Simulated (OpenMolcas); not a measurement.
**Fe³⁺ among point charges: CASSCF and CASPT2 levels and susceptibility**

Aim: the splitting of the states of Fe³⁺ in the field of 4 point charges, its lowest levels with spin-orbit coupling and its magnetic susceptibility.

Program: OpenMolcas 26.06. Level of theory: state-averaged CASSCF and CASPT2, spin-orbit coupling by RASSI with atomic mean-field integrals. These are calculated values, not measurements, unless marked.

### Step 1. Starting point

```
Species                           : Fe³⁺ (iron, Z = 26, 23 electrons)
Basis                             : ANO-RCC-VDZP [5s4p2d1f], 34 functions
Scalar Hamiltonian                : DKH2, point nucleus
Inactive shells                   : 1s 2s 2p 3s 3p
Active space                      : 5 electrons in 5 orbitals (3d)
Some configurations of this space : 3d⁵
Orbitals                          : optimised for each spin and parity, averaged over all roots
```

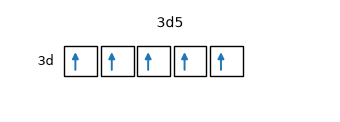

Occupation of the outer shells (arrows by Hund's rule).

The ion sits among 4 point charges of -2.5 e arranged as a tetrahedron (Td), 1.62 Å from the ion.

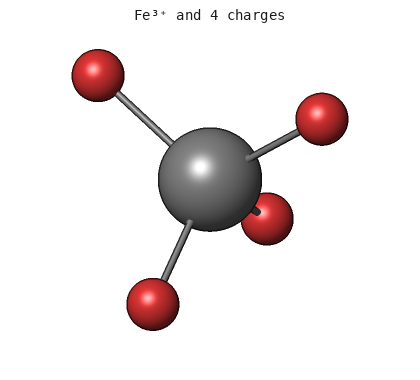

The ion and the point charges (red).

The work runs as a chain of OpenMolcas steps in one folder; each step below is one input file. Labels, J, g values, rates, χT and fits are worked out afterwards by a script from the matrices that RASSI stores.

### Step 2. One- and two-electron integrals

The input, a.inp:

```
&GATEWAY
Coord
1

Fe 0.0 0.0 0.0
Basis=ANO-RCC-VDZP
Group=NoSym
NoMove
AngMom=0.0 0.0 0.0
AMFI
XField
4 Angstrom 0
0.935307 0.935307 0.935307 -2.500000
0.935307 -0.935307 -0.935307 -2.500000
-0.935307 0.935307 -0.935307 -2.500000
-0.935307 -0.935307 0.935307 -2.500000
&SEWARD
```

The run is started by

```console
> OMP_NUM_THREADS=1 MOLCAS_MEM=1689 MOLCAS_PROJECT=a pymolcas a.inp > a.log
```

The program printed:

```text
Basis set label: FE.ANO-RCC...5S4P2D1F.

      Electronic valence basis set:
      ------------------
      Associated Effective Charge  26.000000 au
      Associated Actual Charge     26.000000 au
      Nuclear Model: Point charge

      Shell  nPrim  nBasis  Cartesian Spherical Contaminant
         s      21       5        X
         p      15       4        X
         d      10       2                 X
         f       6       1                 X
                  Relativistic Douglas-Kroll-Hess integrals:
                    - DKH order of Hamiltonian: 2
                    - DKH order of Properties : 0
                  Atomic mean-field integrals
```

### Step 3. Reference wave functions, sextets, 1 root

The input, a.inp:

```
&RASSCF
FileOrb=start.orb
Symmetry=1
Spin=6
nActEl=5 0 0
Inactive=9
Ras2=5
CIRoot=1 1 1
SDav=1
CIMx=300
Iter=120 100
PrWF=0.3
OrbListing=Nothing
MaxOrb=0
>>> COPY $Project.JobIph JOB001
```

start.orb holds the contracted functions of the basis, ordered by shell, or the orbitals of the step before.

The program printed, cut to the lines that bear on the results:

```text
[...]
      Number of active orbitals                  5
[...]
      Spin quantum number                      2.5
[...]
      Active orbitals                            5
[...]
      Number of CSFs                             1
      Number of root(s) required                 1
[...]
      Convergence after  9 iterations
[...]
      Natural orbitals and occupation numbers for root  1
      sym 1:   1.000000   1.000000   1.000000   1.000000   1.000000
::    RASSCF root number  1 Total energy:  -1279.30741558
```

### Step 4. Reference wave functions, quartets, 24 roots

The input, a.inp:

```
&RASSCF
FileOrb=start.orb
Symmetry=1
Spin=4
nActEl=5 0 0
Inactive=9
Ras2=5
CIRoot=24 24 1
SDav=24
CIMx=300
Iter=120 100
PrWF=0.3
OrbListing=Nothing
MaxOrb=0
>>> COPY $Project.JobIph JOB002
```

The run is started by

```console
> OMP_NUM_THREADS=1 MOLCAS_MEM=1689 MOLCAS_PROJECT=a pymolcas a.inp > a.log
```

The program printed, cut to the lines that bear on the results:

```text
[...]
      Number of active orbitals                  5
[...]
      Spin quantum number                      1.5
[...]
      Active orbitals                            5
[...]
      Number of CSFs                            24
      Number of root(s) required                24
[...]
      Convergence after  9 iterations
[...]
      Natural orbitals and occupation numbers for root  1
      sym 1:   1.022857   1.691519   0.309534   0.989397   0.986693
      Natural orbitals and occupation numbers for root  2
      sym 1:   0.945380   1.654735   0.985387   0.349574   1.064923
      Natural orbitals and occupation numbers for root  3
      sym 1:   0.345779   0.985498   1.061177   0.949314   1.658231
::    RASSCF root number  1 Total energy:  -1279.14766495
::    RASSCF root number  2 Total energy:  -1279.14766495
::    RASSCF root number  3 Total energy:  -1279.14766495
[...]
::    RASSCF root number 21 Total energy:  -1279.02952266
::    RASSCF root number 22 Total energy:  -1279.02713229
::    RASSCF root number 23 Total energy:  -1279.02713229
::    RASSCF root number 24 Total energy:  -1279.02713229
```

### Step 5. Reference wave functions, doublets, 75 roots

The input, a.inp:

```
&RASSCF
FileOrb=start.orb
Symmetry=1
Spin=2
nActEl=5 0 0
Inactive=9
Ras2=5
CIRoot=75 75 1
SDav=75
CIMx=300
Iter=120 100
PrWF=0.3
OrbListing=Nothing
MaxOrb=0
>>> COPY $Project.JobIph JOB003
```

The run is started by

```console
> OMP_NUM_THREADS=1 MOLCAS_MEM=1689 MOLCAS_PROJECT=a pymolcas a.inp > a.log
```

The program printed, cut to the lines that bear on the results:

```text
[...]
      Number of active orbitals                  5
[...]
      Spin quantum number                      0.5
[...]
      Active orbitals                            5
[...]
      Number of CSFs                            75
      Number of root(s) required                75
[...]
      Convergence after  9 iterations
[...]
      Natural orbitals and occupation numbers for root  1
      sym 1:   0.491051   1.487902   0.916573   0.491356   1.613118
      Natural orbitals and occupation numbers for root  2
      sym 1:   1.491151   0.487252   0.488784   0.920516   1.612296
      Natural orbitals and occupation numbers for root  3
      sym 1:   0.489266   0.487717   0.919930   1.612417   1.490670
::    RASSCF root number  1 Total energy:  -1279.07956835
::    RASSCF root number  2 Total energy:  -1279.07956835
::    RASSCF root number  3 Total energy:  -1279.07956835
[...]
::    RASSCF root number 27 Total energy:  -1279.01920546
::    RASSCF root number 28 Total energy:  -1279.01920546
::    RASSCF root number 29 Total energy:  -1279.01637325
::    RASSCF root number 30 Total energy:  -1279.01637325
```

### Step 6. RASSI: spin-orbit coupling between the states

The input, a.inp:

```
&RASSI
NrOfJobIphs=3 1 24 75
1
1 2 3 4 5 6 7 8 9 10 11 12 13 14 15 16 17 18 19 20 21 22 23 24
1 2 3 4 5 6 7 8 9 10 11 12 13 14 15 16 17 18 19 20 21 22 23 24 25 26 27
28 29 30 31 32 33 34 35 36 37 38 39 40 41 42 43 44 45 46 47 48 49 50 51
52 53 54 55 56 57 58 59 60 61 62 63 64 65 66 67 68 69 70 71 72 73 74 75
IphNames
JOB001
JOB002
JOB003
EJob
SpinOrbit
DIPRint=1.0
SOCoupling=1000.0
Subsets=2
Property=9
'ANGMOM' 1 'ANGMOM' 2 'ANGMOM' 3 'MLTPL  1' 1 'MLTPL  1' 2 'MLTPL  1' 3
'AMFI' 1 'AMFI' 2 'AMFI' 3
SOProperty=3
'ANGMOM' 1 'ANGMOM' 2 'ANGMOM' 3
```

The run is started by

```console
> OMP_NUM_THREADS=1 MOLCAS_MEM=1689 MOLCAS_PROJECT=a pymolcas a.inp > a.log
```

The program printed, cut to the lines that bear on the results:

```text
SPIN-FREE ENERGIES:
  (Shifted by EMIN (a.u.) =      -1279.3074155751)
 SF State       Relative EMIN(au)   Rel lowest level(eV)    D:o, cm**(-1)      L_eff
     1             0.0000000000        0.0000000000              0.0000         0.0
     2             0.1597506207        4.3470358439          35061.2086         3.6
     3             0.1597506207        4.3470358439          35061.2086         3.6
     4             0.1597506207        4.3470358439          35061.2086         3.6
     5             0.1647838407        4.4839967368          36165.8727         3.9
     6             0.1647838407        4.4839967368          36165.8727         3.9
     7             0.1647838407        4.4839967368          36165.8727         3.9
     8             0.1661090134        4.5200565215          36456.7145         4.0
     9             0.1665901291        4.5331483477          36562.3072         4.0
    10             0.1665901291        4.5331483477          36562.3072         4.0
[...]
Eigenvalues of complex Hamiltonian:
   -----------------------------------
  (Shifted by EMIN (a.u.) =      -1279.3074155751)
 SO State       Relative EMIN(au)   Rel lowest level(eV)    D:o, cm**(-1)     J-value
     1            -0.0001262397        0.0000000000              0.0000         2.0
     2            -0.0001262397        0.0000000000              0.0000         2.0
     3            -0.0001262371        0.0000000721              0.0006         2.0
     4            -0.0001262371        0.0000000721              0.0006         2.1
     5            -0.0001262371        0.0000000721              0.0006         2.2
     6            -0.0001262371        0.0000000721              0.0006         1.5
     7             0.1594595402        4.3425502955          35025.0302         3.0
     8             0.1594595402        4.3425502955          35025.0302         3.0
     9             0.1594869884        4.3432971993          35031.0544         2.6
    10             0.1594869884        4.3432971993          35031.0544         3.4
    11             0.1594869884        4.3432971993          35031.0544         3.5
[...]
```

These steps took 22 s in all on 1 thread of Arm Neoverse V2, shared host.

States without spin-orbit coupling:

```
state  degeneracy  E (cm-1)  free-ion L (%)
  6A1           1         0         S (100)
  4T1           3     35061          G (84)
  4T2           3     36166          G (99)
  4A1           1     36457         G (100)
   4E           2     36562         G (100)
  4T1           3     43493          P (84)
  4T2           3     44707          D (97)
   4E           2     45401         D (100)
  2T2           3     50007          I (81)
  2A2           1     50750          I (89)
  2T1           3     50972          I (92)
  2T2           3     51432          I (95)
   2E           2     51716          I (98)
  2A1           1     51883         I (100)
  2T2           3     56358          D (58)
   2E           2     58257          D (85)
  2T1           3     59796          F (88)
  2A2           1     60533          F (89)
  4A2           1     60906         F (100)
  4T1           3     60990         F (100)
  2T2           3     61181          F (47)
  4T2           3     61515          F (97)
  2T1           3     63255          H (87)
   2E           2     63876          H (57)
```

With spin-orbit coupling:

```
E (cm-1)  Degeneracy  Label  2S+1               g
     0.0           6            6                
   35025           2     Γ6     4  2.93 2.93 2.93
   35031           4     Γ8     4                
   35068           2     Γ7     4  2.43 2.43 2.43
   35079           4     Γ8     4                
   36123           2     Γ6     4  3.32 3.32 3.32
   36128           4     Γ8     4                
   36190           4     Γ8     4                
   36217           2     Γ7     4  1.52 1.52 1.52
   36455           4     Γ8     4                
   36558           2     Γ7     4  1.77 1.77 1.77
   36564           4     Γ8     4                
   36567           2     Γ6     4  2.28 2.28 2.28
   43206           4     Γ8     4                
   43253           2     Γ7     4  2.48 2.48 2.48
   43291           4     Γ8     4                
   43419           2     Γ6     4  2.60 2.60 2.60
   44551           2     Γ7     4  4.05 4.05 4.05
   44754           4     Γ8     4                
   44879           2     Γ6     4  1.14 1.14 1.14
   45067           4     Γ8     4                
   45427           2     Γ6     4  2.09 2.09 2.09
   45506           4     Γ8     4                
   45577           2     Γ7     4  2.19 2.19 2.19
```

The table of states holds 24 of 43 computed; the rest, higher up, is left out. Principal g values are given for doublets only; a zero marks a field direction without first-order Zeeman splitting.

Powder χT (cm³ K/mol): 4.39 at 2 K, 4.39 at 5 K, 4.39 at 10 K, 4.39 at 20 K, 4.39 at 50 K, 4.39 at 100 K, 4.39 at 150 K, 4.39 at 200 K, 4.39 at 250 K, 4.39 at 300 K.

A ligand-field fit to the states below 45000 cm-1 gives 10Dq = -3364 cm-1, B = 1243 cm-1 and C = 4791 cm-1 (C/B = 3.85), with a deviation of 59 cm-1.

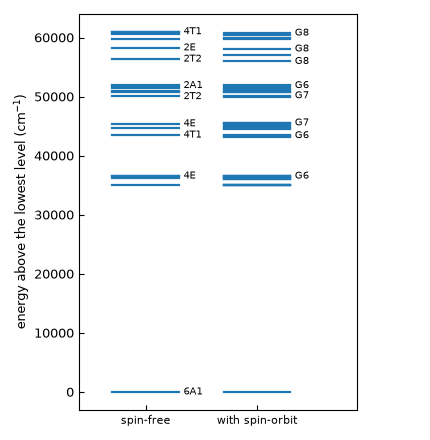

The states in the field without (left) and with (right) spin-orbit coupling.

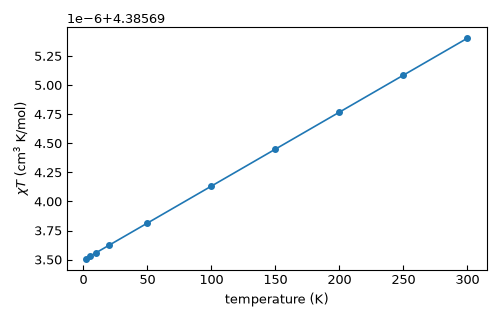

χT against temperature.

Orbitals of the lowest block (energies include the constant potential of the surroundings):

```
shell     space  energy (hartree)  mean occupation  ⟨r²⟩ (bohr²)
   1s  inactive         -261.8069            2.000       0.00455
   2s  inactive          -30.5944            2.000        0.0831
   2p  inactive          -25.6628            6.000        0.0677
   3s  inactive           -2.3748            2.000         0.752
   3p  inactive           -0.8735            6.000         0.846
   3d      RAS2                              5.000          1.29
```

[end of part 1 of 2]
